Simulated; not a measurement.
**AlSiH$_{4}$S (charge −1): single-point calculation**

System: AlSiH$_{4}$S, charge −1.
Method: RHF-CCSD(T), frozen core/def2-TZVPPD.

The geometry comes from this level: PBE0-D4/def2-TZVPD.

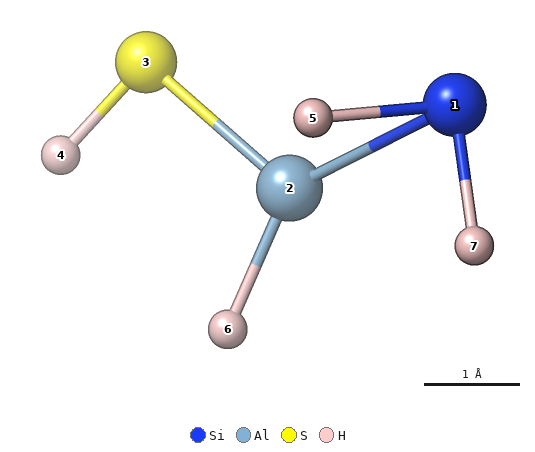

Figure 1. The structure (ball-and-stick view, seen at a tilt; atoms are numbered from 1 in the order of the input). Sticks mark near contacts. Bond lengths as drawn: Al–H 1.62 Å, Al–S 2.28 Å, Al–Si 2.36 Å, H–S 1.34 Å and H–Si 1.54 to 1.61 Å.

Input
```yaml
crystal:
  periodic: [false, false, false]
  atoms:
    - {symbol: Si, position_ang: [2.016477, -0.882732, 0.078582]}
    - {symbol: Al, position_ang: [-0.266545, -0.298264, 0.139540]}
    - {symbol: S, position_ang: [-1.549382, -0.145425, -1.743376]}
    - {symbol: H, position_ang: [-2.518293, 0.581329, -1.164500]}
    - {symbol: H, position_ang: [1.542352, 0.617845, -0.240214]}
    - {symbol: H, position_ang: [-1.167794, 0.411127, 1.289123]}
    - {symbol: H, position_ang: [1.953885, -0.511277, 1.574561]}
basis:
  gaussian: {orbitals: "def2-TZVPPD.json"}
total_charge: -1
correlation: {method: ccsd_t}
```

Run as:
```bash
dft run in.yaml --threads 2 --pin off --events-out ev --progress --plain --max-ram 4352MiB
```

Output
```
Functional definition: HF
  name "HF"
  cite "Fock, Z. Phys. 61, 126 (1930) doi:10.1007/BF01340294"
  parent pbe
  exchange = exact_x
  correlation = 0
1207 factors; integrals over basis functions are off by at most 1.0e-3 eV
mean field evaluation 1: about -25325.8196 eV, gradient 1.6e1 eV
mean field evaluation 2: about -25325.9760 eV, gradient 1.6e1 eV
mean field evaluation 4: about -25327.4066 eV, gradient 2.4e0 eV
mean field evaluation 8: about -25327.4549 eV, gradient 2.1e-1 eV
mean field evaluation 16: about -25325.8199 eV, gradient 1.6e1 eV
mean field -25327.45556653 eV, -930.7668245039 hartree, gradient 3.3e-6 eV, S^2 0.000000; 0 other end points of the search recorded, 0 dependent functions left out
15 core orbitals not correlated: weight in the atoms' cores, before any rotation towards them, 1.000 or more for the frozen orbitals, at most 0.000 for the correlated occupied ones
reference -25327.45556653 eV, -930.7668245039 hartree; 9, 9 occupied and 191, 191 virtual orbitals, 1207 factors
second order -11.08731598 eV of doubles, -0.00000000 eV of singles
cycle   1  -12.02714796 eV  change   -9.4e-1 eV  update   9.1e-2
cycle   2  -12.41976246 eV  change   -3.9e-1 eV  update   3.0e-2
cycle   3  -12.46825873 eV  change   -4.8e-2 eV  update   1.2e-2
cycle   4  -12.46349946 eV  change    4.8e-3 eV  update   4.2e-3
cycle   5  -12.46148360 eV  change    2.0e-3 eV  update   1.6e-3
cycle   6  -12.46105918 eV  change    4.2e-4 eV  update   5.9e-4
cycle   7  -12.46105944 eV  change   -2.5e-7 eV  update   2.3e-4
cycle   8  -12.46114481 eV  change   -8.5e-5 eV  update   1.0e-4
cycle   9  -12.46115437 eV  change   -9.6e-6 eV  update   4.2e-5
cycle  10  -12.46113603 eV  change    1.8e-5 eV  update   1.8e-5
```

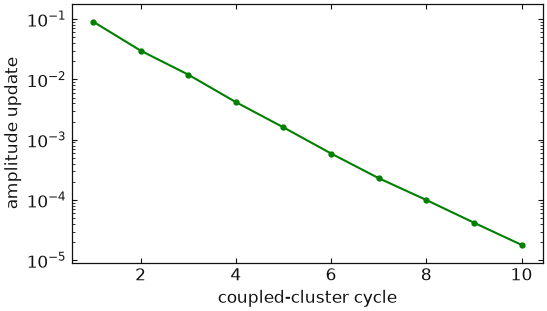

Figure 2. Convergence of the coupled-cluster equations: amplitude update against the coupled-cluster cycle. The residual falls at every step.

```
perturbative correction -0.59617787 eV, -0.0219091327 hartree
Total energy: -25340.51288043 eV, -931.2466719393 hartree
```

Summary

| quantity | value |
| --- | --- |
| outcome | converged |
| total energy | −25340.5129 eV |
| mean-field energy | −25327.4556 eV |
| CCSD correlation | −12.4611 eV |
| (T) correction | −0.5962 eV |
| T1 diagnostic | 0.015 |
| SCF solution under orbital rotations | stable |
| hardware | 2 threads of Intel Xeon, 15 GiB of memory available, shared host |
| wall time | 20 s (CPU time 37 s) |
| peak memory | 2.9 GiB |
